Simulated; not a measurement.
# C6H15AlO3: a spread of methods and bases, part 2 of 2

Gaussian basis; the settings change from run to run.

### Step 9. PBE/def2-TZVPP

Options: multiplicity 3, atoms shaken by 0.08 Å.

File in.yaml:

```yaml
crystal:
  periodic: [false, false, false]
  atoms:
    - {symbol: C, position_ang: [1.114969, -2.639848, -1.304098]}
    - {symbol: C, position_ang: [0.673013, -2.860971, 0.209373]}
    - {symbol: O, position_ang: [0.036776, -1.746261, 0.463189]}
    - {symbol: Al, position_ang: [0.184997, 0.031534, 0.529837]}
    - {symbol: O, position_ang: [-1.009689, 1.033204, 1.110551]}
    - {symbol: C, position_ang: [-2.298641, 0.749760, 1.411637]}
    - {symbol: C, position_ang: [-3.301304, 0.139026, 0.421225]}
    - {symbol: O, position_ang: [1.667568, 0.627672, 0.223931]}
    - {symbol: C, position_ang: [2.189539, 1.881237, 0.269710]}
    - {symbol: C, position_ang: [1.465071, 2.863330, -0.679715]}
    - {symbol: H, position_ang: [1.926511, -1.748442, -1.444879]}
    - {symbol: H, position_ang: [1.724458, -3.553689, -1.724066]}
    - {symbol: H, position_ang: [0.324549, -2.513110, -2.110725]}
    - {symbol: H, position_ang: [1.557173, -2.988222, 0.650190]}
    - {symbol: H, position_ang: [0.012030, -3.814035, 0.119741]}
    - {symbol: H, position_ang: [-2.846560, 1.662779, 1.880414]}
    - {symbol: H, position_ang: [-2.384060, -0.000241, 2.312955]}
    - {symbol: H, position_ang: [-4.290621, -0.095801, 0.772543]}
    - {symbol: H, position_ang: [-3.310968, 0.775508, -0.524233]}
    - {symbol: H, position_ang: [-2.803676, -0.604360, -0.074270]}
    - {symbol: H, position_ang: [2.159439, 2.279853, 1.248722]}
    - {symbol: H, position_ang: [3.252503, 1.709749, -0.148904]}
    - {symbol: H, position_ang: [1.618605, 2.276514, -1.808006]}
    - {symbol: H, position_ang: [0.476157, 2.819430, -0.430883]}
    - {symbol: H, position_ang: [1.902158, 3.708466, -0.751929]}
basis:
  gaussian: {orbitals: def2-TZVPP}
magnetization: {spin_polarized: true, initial_magnetization: 2}
hamiltonian: {xc: {name: PBE}}
output: {forces: true}
```

Launch:

```sh
> dft run in.yaml --threads 4 --pin off --events-out ev --progress --plain --max-ram 41984MiB --backend cuda --devices 0, --max-vram 37GiB
```

The log of the run, cut to the lines that bear on the results:

```text
Functional definition: PBE
  name "PBE"
  cite "Perdew, Burke & Ernzerhof, Phys. Rev. Lett. 77, 3865 (1996) doi:10.1103/PhysRevLett.77.3865"
  parent pbe
[...]
2687 factors; their error is unknown
[...]
mean field -19186.68066338 eV, -705.0975091798 hartree, gradient 2.7e-6 eV, S^2 2.002422; 20 other end points of the search recorded, 0 dependent functions left out
[...]
reference -19186.68073547 eV, -705.0975118293 hartree; 45, 43 occupied and 486, 488 virtual orbitals, 2687 factors
Total energy: -19186.68073547 eV, -705.0975118293 hartree
Atom 0 at     1.114969    -2.639848    -1.304098 Å, force     2.896731    -0.110511    -3.042831 eV/Å
Atom 1 at     0.673013    -2.860971     0.209373 Å, force    -2.933706    -1.917306    -4.912102 eV/Å
Atom 2 at     0.036776    -1.746261     0.463189 Å, force    -1.750688     1.099506     1.731696 eV/Å
[...]
Atom 15 at    -2.846560     1.662779     1.880414 Å, force     0.960602    -0.795628    -0.445387 eV/Å
Atom 16 at    -2.384060    -0.000241     2.312955 Å, force     0.535444     0.725961    -0.748012 eV/Å
Atom 17 at    -4.290621    -0.095801     0.772543 Å, force    -0.376343    -0.084200     0.429955 eV/Å
Atom 18 at    -3.310968     0.775508    -0.524233 Å, force    -0.659963     0.257862     1.036210 eV/Å
Atom 19 at    -2.803676    -0.604360    -0.074270 Å, force     1.037457    -3.251764    -0.874734 eV/Å
Atom 20 at     2.159439     2.279853     1.248722 Å, force     0.247686     0.575592     1.574123 eV/Å
Atom 21 at     3.252503     1.709749    -0.148904 Å, force    -0.841701     0.970295     1.014217 eV/Å
Atom 22 at     1.618605     2.276514    -1.808006 Å, force    -0.728270     1.731201     2.773136 eV/Å
Atom 23 at     0.476157     2.819430    -0.430883 Å, force    -2.970709     0.443982     0.444859 eV/Å
Atom 24 at     1.902158     3.708466    -0.751929 Å, force     2.899063     6.285799    -0.258079 eV/Å
Dipole moment:     0.077298    -0.248975     0.004225 e Å
```

It took 92 s on 1 × H100 (card shared with other runs) with 4 threads of AMD EPYC 7R13, shared host; peak host memory 1.6 GiB.

Largest force 9.087 eV/Å, dipole 1.25 D, ⟨S²⟩ 2.002.

### Step 10. BLYP/6-31++G**

Set apart from the defaults: finite nuclei, D3(BJ) with three-body dispersion.

File in.yaml:

```yaml
crystal:
  periodic: [false, false, false]
  atoms:
    - {symbol: C, position_ang: [1.184962, -2.654387, -1.391849]}
    - {symbol: C, position_ang: [0.720957, -2.817489, 0.039170]}
    - {symbol: O, position_ang: [-0.064862, -1.738084, 0.470995]}
    - {symbol: Al, position_ang: [0.183561, -0.079919, 0.596356]}
    - {symbol: O, position_ang: [-1.061912, 0.917401, 1.127902]}
    - {symbol: C, position_ang: [-2.404288, 0.699263, 1.474589]}
    - {symbol: C, position_ang: [-3.209743, 0.138259, 0.323013]}
    - {symbol: O, position_ang: [1.684762, 0.578613, 0.221087]}
    - {symbol: C, position_ang: [2.194304, 1.885726, 0.181916]}
    - {symbol: C, position_ang: [1.444703, 2.764452, -0.795620]}
    - {symbol: H, position_ang: [1.812787, -1.764832, -1.493066]}
    - {symbol: H, position_ang: [1.769527, -3.521779, -1.710085]}
    - {symbol: H, position_ang: [0.328424, -2.555169, -2.063483]}
    - {symbol: H, position_ang: [1.591007, -2.939607, 0.697393]}
    - {symbol: H, position_ang: [0.118704, -3.728328, 0.134581]}
    - {symbol: H, position_ang: [-2.827159, 1.659002, 1.793144]}
    - {symbol: H, position_ang: [-2.468818, 0.020327, 2.334841]}
    - {symbol: H, position_ang: [-4.256480, 0.007472, 0.610417]}
    - {symbol: H, position_ang: [-3.173080, 0.813879, -0.535270]}
    - {symbol: H, position_ang: [-2.816507, -0.835487, 0.018043]}
    - {symbol: H, position_ang: [2.161445, 2.335959, 1.182587]}
    - {symbol: H, position_ang: [3.250195, 1.824045, -0.105628]}
    - {symbol: H, position_ang: [1.486833, 2.340569, -1.802116]}
    - {symbol: H, position_ang: [0.396110, 2.859530, -0.500305]}
    - {symbol: H, position_ang: [1.881065, 3.766385, -0.828413]}
basis:
  gaussian: {orbitals: "6-31++G**", nuclear_model: gaussian}
hamiltonian: {xc: {name: BLYP}, dispersion: d3bjatm}
```

The command is unchanged.

The log of the run:

```text
Functional definition: BLYP
  name "BLYP"
  cite "Becke, Phys. Rev. A 38, 3098 (1988) doi:10.1103/PhysRevA.38.3098"
  cite "Lee, Yang & Parr, Phys. Rev. B 37, 785 (1988) doi:10.1103/PhysRevB.37.785"
  parameter beta = 0.0042
  parameter a = 0.04918
  parameter b = 0.132
  parameter c = 0.2533
  parameter d = 0.349
  exchange = b88_x(beta = beta)
  correlation = lyp_c(a = a, b = b, c = c, d = d)
2789 factors; their error is unknown
mean field evaluation 1: about -19159.5917 eV, gradient 1.4e2 eV
mean field evaluation 2: about -18897.0418 eV, gradient 3.3e2 eV
mean field evaluation 4: about -19202.4960 eV, gradient 3.0e1 eV
mean field evaluation 8: about -19204.3112 eV, gradient 1.6e-1 eV
mean field evaluation 16: about -19204.1356 eV, gradient 1.1e-3 eV
mean field -19204.13557738 eV, -705.7389654380 hartree, gradient 7.0e-5 eV, S^2 0.000000; 0 other end points of the search recorded, 0 dependent functions left out
reference -19204.13630554 eV, -705.7389921973 hartree; 44, 44 occupied and 240, 240 virtual orbitals, 2789 factors
Total energy: -19205.25119610 eV, -705.7799636699 hartree
```

Wall time 4.7 s (1 × H100 (card shared with other runs) with 4 threads of AMD EPYC 7R13, shared host).

### Step 11. The runs in one table

```csv
level,charge,multiplicity,geometry,functions,energy (eV),time
wB97X-V/def2-TZVPD,0,1,relaxed,520,-19209.518,16 s
r2SCAN50/def2-TZVPD,0,1,relaxed,520,-19203.916,13 s
B3LYP5/x2c-TZVPPall,1,2,relaxed,531,-19216.054,85 s
B2GP-PLYP/pcseg-2,0,1,"relaxed, point charge",514,-19197.392,19 s
PBEsol/x2c-TZVPPall,0,1,relaxed,531,-19151.676,5.5 s
SVWN5/cc-pVTZ,0,1,relaxed,514,-19080.925,6 s
wB97/aug-pcseg-2,0,1,shaken,809,-19206.396,15 s
PBE/def2-TZVPP,0,3,shaken,531,-19186.681,92 s
BLYP/6-31++G**,0,1,relaxed,284,-19205.251,4.7 s
```

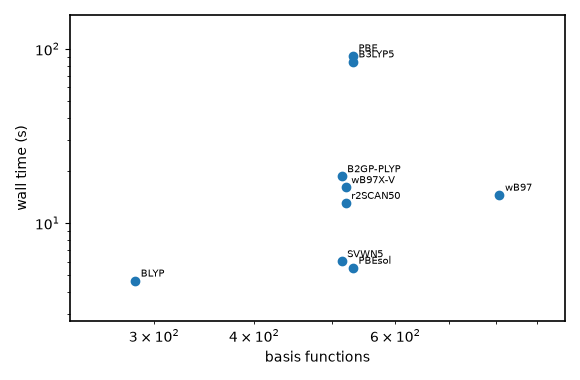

Wall time against the number of basis functions (shared host).

### Step 12. What came out

This closing draws on all 2 parts.

| quantity | value |
| --- | --- |
| runs | 9 |
| quickest | BLYP/6-31++G**, 4.7 s |
| slowest | PBE/def2-TZVPP, 92 s |
| spread of total energies, same state and geometry | 128.6 eV |
| dipole, same state and geometry | 0.26 to 0.26 D |

**Reading.** PBE/def2-TZVPP took 20 times as long as BLYP/6-31++G**. The jobs differ in tasks and options as well as level. The totals spread over 129 eV; they can't be compared across methods or bases. Some of these runs are scalar-relativistic and others not, which shifts the totals of all-electron atoms past neon by eV; core potentials, where a basis has them, take the core out of the total altogether. At the PBE0-D4/def2-TZVP geometry and in the same state, runs without warnings or point charges leave forces up to 0.58 eV/Å (SVWN5/cc-pVTZ), against 18.0 eV/Å where the atoms were moved.
